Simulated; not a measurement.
# Spin-resolved density of states of VCl₂O monolayer

VCl₂O monolayer; a = 3.685 Å and b = 6.809 Å in the plane. Calculated with the PBEsol+U functional (a plane-wave cutoff of 420 eV and 8 × 4 × 1 k-points). An effective U acts on V d (3.25 eV). Moments: V 0.8 μB, all in one direction; whether another order lies lower isn't shown here. The curves are smoothed (Gaussian, σ = 0.25 eV).

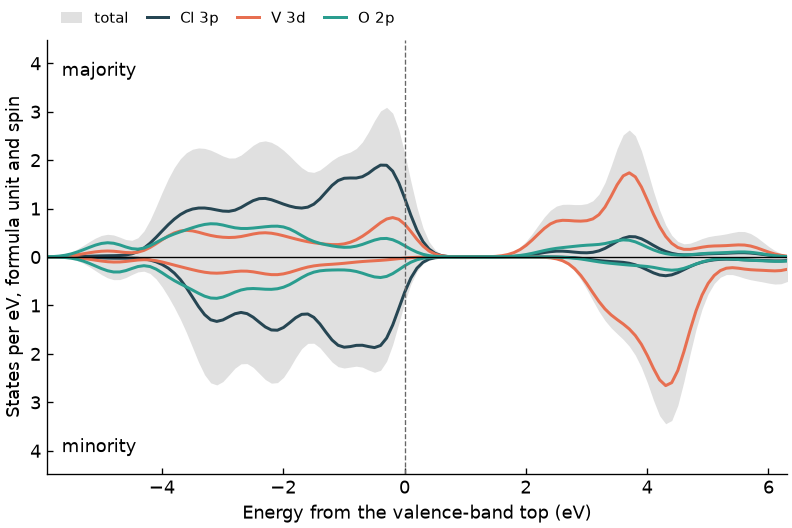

The net spin moment, the surplus of filled majority states, is 1.00 μB per formula unit. The gap is 1.9 eV wide, both spins counted. Averaged over filled and empty states, the V 3d states of the two spins are centred at 0.7 and 2.4 eV, an exchange splitting of 1.7 eV, to which U adds.

The run (SCF, states at listed k-points, fields at the nuclei and DOS, PBEsol+U, spin-polarised, VCl2O, 8 atoms, k-mesh 8×4×1, cutoff 420 eV) took 16 s on 4 threads of AMD EPYC 9B45 (Zen 5), shared host.
